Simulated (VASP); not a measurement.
## Lattice of MgMnGe across functionals and dispersion corrections

Aim: relax MgMnGe at several levels and hold each cell against experiment. The levels: PBEsol, LDA, PBE, r2SCAN and PBEsol + D3(BJ). The start is a cell from a database of measured crystal structures.

Program: VASP 6.6.1. Level of theory: PBEsol, spin-polarised from a ferromagnetic start; plane waves and PAW (Mg, Mn_pv, Ge_d), in the first sound run; inputs show where later runs differ. Results are calculated unless marked as measured.

## (1) Starting point

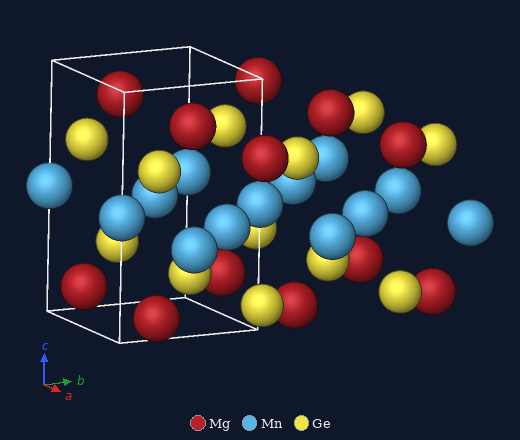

The starting structure, seen slightly off an axis (magnesium red, manganese blue, germanium yellow). 2×2×1 cells are drawn. Some periodic images of atoms are drawn too.

Structure file:

```xyz
6
Lattice="3.9700 0.0000 0.0000 0.0000 3.9700 0.0000 0.0000 0.0000 6.5520" Properties=species:S:1:pos:R:3 pbc="T T T"
Mg    1.9850    0.0000    1.0634
Mg    0.0000    1.9850    5.4886
Mn    0.0000    0.0000    3.2760
Mn    1.9850    1.9850    3.2760
Ge    1.9850    0.0000    4.9029
Ge    0.0000    1.9850    1.6491
```

## (2) Relaxation with PBEsol

The start need not lie at this functional's minimum. ISIF = 3 frees volume, shape and positions, and EDIFFG sets the threshold on forces and stress at which the search stops. PBEsol restores the gradient expansion of exchange and is tuned for the cells of solids.

The input, INCAR:

```
SYSTEM = MgMnGe
PREC = Accurate
ENCUT = 520
EDIFF = 1E-06
NELM = 100
ISMEAR = -1
SIGMA = 0.05
LREAL = .FALSE.
ALGO = Normal
GGA = PS
NBANDS = 43
ISPIN = 2
MAGMOM = 0 0 4 4 0 0
LASPH = .TRUE.
LMAXMIX = 4
LORBIT = 11
LWAVE = .FALSE.
LCHARG = .FALSE.
KPAR = 2
IBRION = 2
NSW = 60
ISIF = 3
EDIFFG = -0.01
```

The input, POSCAR:

```
MgMnGe
1.0
    3.9700000000      0.0000000000      0.0000000000
    0.0000000000      3.9700000000      0.0000000000
    0.0000000000      0.0000000000      6.5520000000
Mg Mn Ge
2 2 2
Direct
    0.5000000000      0.0000000000      0.1623000000
    0.0000000000      0.5000000000      0.8377000000
    0.0000000000      0.0000000000      0.5000000000
    0.5000000000      0.5000000000      0.5000000000
    0.5000000000      0.0000000000      0.7483000000
    0.0000000000      0.5000000000      0.2517000000
```

The input, KPOINTS:

```
Automatic mesh
0
Gamma
6 6 4
0 0 0
```

PAW data sets: Mg, Mn_pv and Ge_d (PBE family, release 64).

Command:

```bash
$ mpirun -np 2 vasp_std
```

The log of the run:

```text
[banner, memory and clock lines left out]
running    2 mpi-ranks, on    1 nodes
 distrk:  each k-point on    1 cores,    2 groups
 distr:  one band on    1 cores,    1 groups

 POSCAR found type information on POSCAR MgMnGe
 POSCAR found :  3 types and       6 ions
|                                                                             |
|               ----> ADVICE to this user running VASP <----                  |
|                                                                             |
|     You enforced a specific xc type in the INCAR file but a different       |
|     [... a line on the potential file left out ...]
|     I HOPE YOU KNOW WHAT YOU ARE DOING!                                     |
|                                                                             |

 LDA part: xc-table for (Slater+PW92), standard interpolation
 POSCAR, INCAR and KPOINTS ok, starting setup
 FFT: planning ... GRIDC
 FFT: planning ... GRID_SOFT
 FFT: planning ... GRID
 WAVECAR not read
 entering main loop
       N       E                     dE             d eps       ncg     rms          rms(c)
DAV:   1     0.608721622735E+03    0.60872E+03   -0.29320E+04  6688   0.286E+03
DAV:   2     0.566555615692E+02   -0.55207E+03   -0.52270E+03  5168   0.726E+02
DAV:   3    -0.318917424527E+02   -0.88547E+02   -0.86002E+02  5475   0.189E+02
DAV:   4    -0.364635392963E+02   -0.45718E+01   -0.45514E+01  6041   0.459E+01
DAV:   5    -0.365680117859E+02   -0.10447E+00   -0.10444E+00  5854   0.808E+00    0.203E+01
DAV:   6    -0.404363968619E+02   -0.38684E+01   -0.37350E+01  5648   0.444E+01    0.299E+01
DAV:   7    -0.336226675426E+02    0.68137E+01   -0.39396E+01  5690   0.375E+01    0.603E+00
DAV:   8    -0.336685269803E+02   -0.45859E-01   -0.13637E+00  5676   0.678E+00    0.209E+00
DAV:   9    -0.336507940904E+02    0.17733E-01   -0.19145E-01  6003   0.212E+00    0.128E+00
DAV:  10    -0.336549141014E+02   -0.41200E-02   -0.18411E-02  5697   0.684E-01    0.606E-01
DAV:  11    -0.336563572771E+02   -0.14432E-02   -0.42562E-03  6143   0.428E-01    0.362E-01
DAV:  12    -0.336567922891E+02   -0.43501E-03   -0.23520E-03  5969   0.280E-01    0.124E-01
DAV:  13    -0.336568951547E+02   -0.10287E-03   -0.44721E-04  5864   0.998E-02    0.613E-02
DAV:  14    -0.336568823453E+02    0.12809E-04   -0.35954E-05  6095   0.422E-02    0.222E-02
DAV:  15    -0.336568826157E+02   -0.27044E-06   -0.91411E-06  5032   0.166E-02
   1 F= -.33656883E+02 E0= -.33637409E+02  d E =-.336569E+02  mag=     4.8801
 curvature:   0.00 expect dE= 0.000E+00 dE for cont linesearch  0.000E+00
 trial: gam= 0.00000 g(F)=  0.108E+00 g(S)=  0.502E+00 ort = 0.000E+00 (trialstep = 0.100E+01)
 search vector abs. value=  0.610E+00
 bond charge predicted
       N       E                     dE             d eps       ncg     rms          rms(c)
DAV:   1    -0.489130860277E+02   -0.15256E+02   -0.16084E+02  5888   0.119E+02    0.376E+01
DAV:   2    -0.665991057790E+02   -0.17686E+02   -0.17480E+02  5492   0.989E+01    0.581E+01
DAV:   3    -0.346175696002E+02    0.31982E+02   -0.20018E+02  5699   0.752E+01    0.152E+01
DAV:   4    -0.343006799727E+02    0.31689E+00   -0.59273E+00  5643   0.120E+01    0.918E+00
DAV:   5    -0.340921399255E+02    0.20854E+00   -0.39306E-01  5919   0.358E+00    0.651E+00
DAV:   6    -0.340125663984E+02    0.79574E-01   -0.28453E-01  5812   0.301E+00    0.202E+00
DAV:   7    -0.339987022573E+02    0.13864E-01   -0.44474E-02  6437   0.142E+00    0.679E-01
DAV:   8    -0.339959307857E+02    0.27715E-02   -0.10014E-02  6268   0.660E-01    0.294E-01
DAV:   9    -0.339959287489E+02    0.20367E-05   -0.10830E-03  5778   0.233E-01    0.147E-01
DAV:  10    -0.339960045709E+02   -0.75822E-04   -0.12412E-04  6151   0.101E-01    0.439E-02
DAV:  11    -0.339960137226E+02   -0.91517E-05   -0.22552E-05  5733   0.285E-02    0.159E-02
DAV:  12    -0.339960134127E+02    0.30984E-06   -0.47293E-06  5420   0.187E-02
   2 F= -.33996013E+02 E0= -.33985189E+02  d E =-.339131E+00  mag=     3.6294
[... from here on, the cycles between the ionic steps are left out ...]
   3 F= -.33997883E+02 E0= -.33986809E+02  d E =-.341000E+00  mag=     3.6545
   4 F= -.33997868E+02 E0= -.33986685E+02  d E =-.340986E+00  mag=     3.6637
   5 F= -.34015289E+02 E0= -.34004269E+02  d E =-.174208E-01  mag=     3.6481
   6 F= -.34019319E+02 E0= -.34008378E+02  d E =-.214506E-01  mag=     3.6376
   7 F= -.34019329E+02 E0= -.34008391E+02  d E =-.214612E-01  mag=     3.6372
   8 F= -.34019879E+02 E0= -.34008707E+02  d E =-.549868E-03  mag=     3.6438
   9 F= -.34019877E+02 E0= -.34008714E+02  d E =-.547911E-03  mag=     3.6436
 curvature:  -0.54 expect dE=-0.853E-04 dE for cont linesearch -0.672E-05
 ZBRENT: accuracy reached
 trial: gam= 0.06136 g(F)=  0.615E-04 g(S)=  0.974E-04 ort = 0.108E-03 (trialstep = 0.113E+01)
 search vector abs. value=  0.176E-03
 bond charge predicted
       N       E                     dE             d eps       ncg     rms          rms(c)
DAV:   1    -0.340218181995E+02   -0.19407E-02   -0.37590E-02  6632   0.155E+00    0.383E-01
DAV:   2    -0.340238912250E+02   -0.20730E-02   -0.19543E-02  5719   0.119E+00    0.568E-01
DAV:   3    -0.340201040852E+02    0.37871E-02   -0.82102E-03  5754   0.760E-01    0.875E-02
DAV:   4    -0.340199913620E+02    0.11272E-03   -0.40662E-04  5969   0.128E-01    0.381E-02
DAV:   5    -0.340199813893E+02    0.99727E-05   -0.44209E-05  5647   0.533E-02    0.146E-02
DAV:   6    -0.340199801375E+02    0.12517E-05   -0.78399E-06  6646   0.263E-02    0.709E-03
DAV:   7    -0.340199800943E+02    0.43216E-07   -0.40100E-07  2718   0.542E-03
  10 F= -.34019980E+02 E0= -.34008848E+02  d E =-.102693E-03  mag=     3.6364
 trial-energy change:   -0.000103  1 .order   -0.000095   -0.000188   -0.000003
 step:   1.1496(harm=  1.1531)  dis= 0.00138  next Energy=   -34.019980 (dE=-0.103E-03)
 reached required accuracy - stopping structural energy minimisation
```

Run time: 7.1 min. Hardware: 2 MPI ranks of Intel Xeon 6975P-C (Granite Rapids), shared host; peak memory 0.74 GiB; 13 min of CPU time.

Lines that name or quote the potential files are left out of all logs, and their timing lines are given in words.

Parts of OUTCAR (step 2):

```text
ion  position               nearest neighbor table
   1  0.500  0.000  0.162-   5 2.71   6 2.87   6 2.87   6 2.87   6 2.87   3 2.97   3 2.97   4 2.97
                             4 2.97   2 3.52   2 3.52   2 3.52   2 3.52
   2  0.000  0.500  0.838-   6 2.71   5 2.87   5 2.87   5 2.87   5 2.87   3 2.97   4 2.97   4 2.97
                             3 2.97   1 3.52   1 3.52   1 3.52   1 3.52
   3  0.000  0.000  0.500-   5 2.57   6 2.57   6 2.57   5 2.57   4 2.81   4 2.81   4 2.81   4 2.81
                             1 2.97   2 2.97   2 2.97   1 2.97
   4  0.500  0.500  0.500-   5 2.57   6 2.57   5 2.57   6 2.57   3 2.81   3 2.81   3 2.81   3 2.81
                             2 2.97   1 2.97   2 2.97   1 2.97
   5  0.500  0.000  0.748-   3 2.57   4 2.57   4 2.57   3 2.57   1 2.71   2 2.87   2 2.87   2 2.87
                             2 2.87
   6  0.000  0.500  0.252-   3 2.57   4 2.57   3 2.57   4 2.57   2 2.71   1 2.87   1 2.87   1 2.87
                             1 2.87

  LATTYP: Found a simple tetragonal cell.
 ALAT       =     3.9700000000
 C/A-ratio  =     1.6503778338

 Subroutine GETGRP returns: Found 16 space group operations
 (whereof  8 operations were pure point group operations)

The static configuration has the point symmetry D_2d.
 The point group associated with its full space group is D_4h.

 Found     30 irreducible k-points:

   k-points           NKPTS =     30   k-points in BZ     NKDIM =     30   number of bands    NBANDS=     43

   dimension x,y,z NGX =    30 NGY =   30 NGZ =   50
   dimension x,y,z NGXF=    60 NGYF=   60 NGZF=  100

   ENCUT  =  520.0 eV  38.22 Ry    6.18 a.u.   7.38  7.38 12.18*2*pi/ulx,y,z

   NELECT =      58.0000    total number of electrons

 k-points in reciprocal lattice and weights: Automatic mesh
   0.00000000  0.00000000  0.00000000       0.007
   0.16666667  0.00000000  0.00000000       0.028
   0.33333333  0.00000000  0.00000000       0.028
   0.50000000  0.00000000  0.00000000       0.014
   0.16666667  0.16666667  0.00000000       0.028
   0.33333333  0.16666667  0.00000000       0.056
   0.50000000  0.16666667  0.00000000       0.028
   0.33333333  0.33333333  0.00000000       0.028
   0.50000000  0.33333333  0.00000000       0.028
[...]
0.50000000  0.33333333  0.50000000       0.028
   0.50000000  0.50000000  0.50000000       0.007

 average (electrostatic) potential at core
       1 -34.8602       2 -34.8602       3 -67.7967       4 -67.7967       5 -71.9942
       6 -71.9942

 E-fermi :   6.3258

 spin component 1
 k-point     1 :       0.0000    0.0000    0.0000
  band No.  band energies     occupation
    ...
     26       4.8041      1.00000
     27       4.9989      1.00000
     28       5.9248      0.99967
     29       5.9766      0.99907
     30       5.9766      0.99907
     31       7.1279      0.00000
     32       7.4595      0.00000
     33       9.1900      0.00000
     34       9.6988      0.00000
     35       9.6988      0.00000
    ...

 k-point     2 :       0.1667    0.0000    0.0000
  band No.  band energies     occupation
    ...
     26       4.6866      1.00000
     27       5.2067      1.00000
     28       5.4868      1.00000
     29       5.7695      0.99999
     30       5.8178      0.99996
     31       7.2401      0.00000
     32       7.6348      0.00000
     33       7.7032      0.00000
     34       9.6849      0.00000
     35       9.9357      0.00000
    ...

 k-point     3 :       0.3333    0.0000    0.0000
  band No.  band energies     occupation
    ...
     26       4.8544      1.00000
     27       4.9961      1.00000
     28       5.3160      1.00000
     29       5.3508      1.00000
     30       5.3521      1.00000
     31       6.4294      0.11200
     32       6.5155      0.02205
     33       7.7484      0.00000
     34       9.4218      0.00000
     35      10.1358      0.00000
    ...

 k-point     4 :       0.5000    0.0000    0.0000
  band No.  band energies     occupation
    ...
     28       4.8818      1.00000
     29       5.1017      1.00000
     30       5.1017      1.00000
     31       5.9645      0.99927
     32       5.9645      0.99927
     33       8.6208      0.00000
     34       8.6208      0.00000
     35      11.0037      0.00000
     36      11.0037      0.00000
     37      12.8446      0.00000
    ...

 k-point     5 :       0.1667    0.1667    0.0000
  band No.  band energies     occupation
    ...
     26       4.7365      1.00000
     27       4.9162      1.00000
     28       5.2597      1.00000
     29       5.6108      1.00000
     30       5.6524      1.00000
     31       7.0694      0.00000
     32       7.7384      0.00000
     33       7.7534      0.00000
     34       7.8054      0.00000
     35      10.2095      0.00000
    ...

 k-point     6 :       0.3333    0.1667    0.0000
  band No.  band energies     occupation
    ...
     26       4.5101      1.00000
     27       4.8330      1.00000
     28       5.0080      1.00000
     29       5.3379      1.00000
     30       5.4960      1.00000
     31       6.4389      0.09434
     32       6.6723      0.00098
     33       7.0724      0.00000
     34       7.7992      0.00000
     35      10.4021      0.00000
    ...

  Total        0.0158722      0.0158722      0.0023829      0.0000000      0.0000000      0.0000000
  in kB        0.2697614      0.2697614      0.0405002      0.0000000      0.0000000      0.0000000
  external PRESSURE =       0.1933410 kB  Pullay stress =       0.0000000 kB

  energy-cutoff  :      520.00
  volume of cell :       94.27
      direct lattice vectors                 reciprocal lattice vectors
     3.824997937  0.000000000  0.000000000     0.261438050  0.000000000  0.000000000
     0.000000000  3.824997937 -0.000000000    -0.000000000  0.261438050  0.000000000
    -0.000000000 -0.000000000  6.443243211    -0.000000000  0.000000000  0.155201343

 POSITION                                       TOTAL-FORCE (eV/Angst)
 -----------------------------------------------------------------------------------
      1.91250     -0.00000      1.08457        -0.000000     -0.000000      0.005487
      3.82500      1.91250      5.35867         0.000000      0.000000     -0.005487
     -0.00000      3.82500      3.22162         0.000000      0.000000      0.000000
      1.91250      1.91250      3.22162        -0.000000     -0.000000      0.000000
      1.91250      3.82500      4.74329        -0.000000     -0.000000      0.000638
     -0.00000      1.91250      1.69996         0.000000      0.000000     -0.000638
 -----------------------------------------------------------------------------------
    total drift:                                0.000000      0.000000     -0.000000

  FREE ENERGIE OF THE ION-ELECTRON SYSTEM (eV)
  ---------------------------------------------------
  free  energy   TOTEN  =       -34.0199800943 eV

  energy  without entropy=      -33.9977157229  energy(sigma->0) =      -34.00884791

 reached required accuracy - stopping structural energy minimisation

 total charge
# of ion       s       p       d       tot
------------------------------------------
    1        0.182   0.154   0.031   0.366
    2        0.182   0.154   0.031   0.366
    3        0.321   6.306   5.187  11.814
    4        0.321   6.306   5.187  11.814
    5        1.120   1.385  10.041  12.547
    6        1.120   1.385  10.041  12.547
--------------------------------------------------
tot          3.246  15.689  30.520  49.455

 magnetization (x)
# of ion       s       p       d       tot
------------------------------------------
    1       -0.006  -0.009  -0.001  -0.017
    2       -0.006  -0.009  -0.001  -0.017
    3        0.010   0.013   1.946   1.970
    4        0.010   0.013   1.946   1.970
    5       -0.009  -0.102   0.009  -0.101
    6       -0.009  -0.102   0.009  -0.101
--------------------------------------------------
tot         -0.009  -0.196   3.909   3.704

[... 6 further parts left out ...]
```

The magnetic state follows from one typed start and may not be the lowest. The k-mesh is coarse for a metal. The PAW data sets were made with PBE, which is usual practice but a small mismatch for other functionals. After so large a change of volume the plane waves of the start cell no longer fit, so the final stress carries a basis-set error. The run keeps the 16 symmetry operations of its start, so it cannot find a distortion of lower symmetry.

Step by step:

```
step  energy less that of the first step (eV)  largest force (eV/Å)  pressure (GPa)  volume (Å³)
   1                                   0.0000                0.9731           -7.03       103.27
   2                                  -0.3391                0.2665            1.45        92.38
   3                                  -0.3410                0.3280            0.82        92.94
   4                                  -0.3410                0.3495            0.59        93.14
   5                                  -0.3584                0.1639            0.33        93.65
   6                                  -0.3624                0.0355            0.20        94.04
   7                                  -0.3624                0.0291            0.20        94.06
   8                                  -0.3630                0.0222           -0.15        94.38
   9                                  -0.3630                0.0226           -0.08        94.37
  10                                  -0.3631                0.0055            0.02        94.27
```

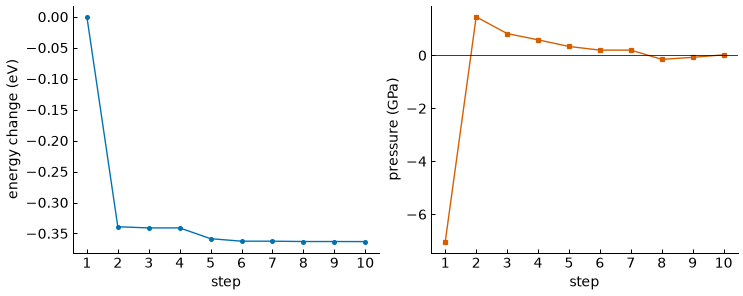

Energy and pressure along the relaxation.

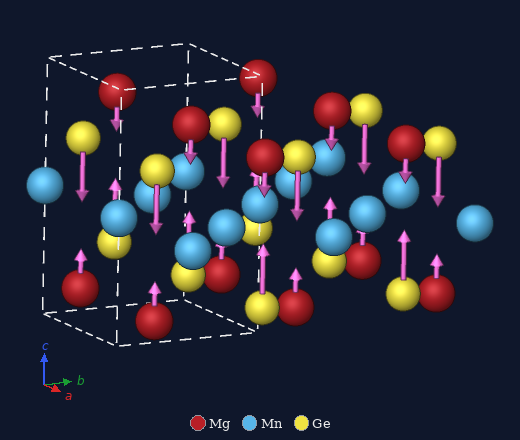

Displacements in the relaxation, exaggerated, measured against the changing cell; the longest in the cell stands for 0.08 Å. 2×2×1 cells are drawn. Some periodic images of atoms are drawn too.

```
conventional cell, symmetrised  before  after  change
                         a (Å)   3.970  3.825  -3.7 %
                         b (Å)   3.970  3.825  -3.7 %
                         c (Å)   6.552  6.443  -1.7 %
              volume (Å³/atom)   17.21  15.71  -8.7 %
```

The atoms that moved most (Å, as changes of fractional coordinates times the final cell):

```
atom     dx     dy      dz  length
 Ge6  0.000  0.000   0.078   0.078
 Ge5  0.000  0.000  -0.078   0.078
 Mg2  0.000  0.000  -0.039   0.039
 Mg1  0.000  0.000   0.039   0.039
```

Final coordinates:

```
Mg Mn Ge
1.0
     3.82500    0.00000    0.00000
     0.00000    3.82500    0.00000
     0.00000    0.00000    6.44324
Mg Mn Ge
2 2 2
Direct
  0.50000 0.00000 0.16833
  0.00000 0.50000 0.83167
  0.00000 0.00000 0.50000
  0.50000 0.50000 0.50000
  0.50000 0.00000 0.73616
  0.00000 0.50000 0.26384
```

Numbers from this step:

```
electrons                                         : 58
bands                                             : 43
irreducible k-points                              : 30
symmetry operations                               : 16
free energy (TOTEN)                               : -34.02 eV
energy at zero smearing                           : -34.01 eV
Fermi energy                                      : 6.326 eV
pressure                                          : 0.01933 GPa
moment of the cell, from the last line of the log : 3.636 μB
metallic                                          : yes
SCF cycles over all ionic steps                   : 85
```

Spin moment in the PAW sphere by atom:

```
atom  spin moment in the PAW sphere (μB)
 Mg1                               -0.02
 Mg2                               -0.02
 Mn3                                1.97
 Mn4                                1.97
 Ge5                               -0.10
 Ge6                               -0.10
```

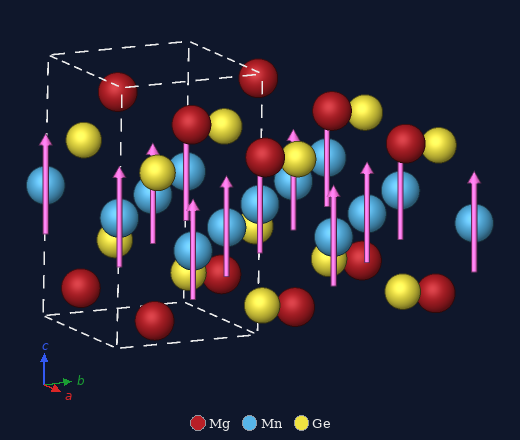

Spin moment in the PAW sphere as arrows, the longest 1.97 μB. Up and down stand for the sign. Arrows give size and sign along the axis of quantisation, drawn up and down the page. 2×2×1 cells are drawn. Some periodic images of atoms are drawn too.

It ends with a largest force of 0.005 eV/Å and a pressure of 0.02 GPa. The volume lies -8.7 % from that of the database's start, which holds the thermal and zero-point expansion of its experiment. The conventional cell has a = 3.825 and c = 6.443 Å. The largest moment is 1.97 μB.

(Continued in part 2 of 4.)

[Lines on the potential files, build, host, timing and source positions are cut from VASP's logs without a mark.]

[Logs are printed without paths, hosts, clocks, repeated set-up lines and the standing remarks that a program may print on its own settings, such as how far it seeks lower states.]

[Hosts, paths, dates, database ids (printed as entryN), source tags and the programs' standing remarks are cut or masked in the printed files.]

[A measured line is paired with the nearest computed mode of its activity, which favours agreement.]

[In band tables of VASP the shares of atoms and orbitals are scaled to a sum of 1 inside the atoms' spheres.]
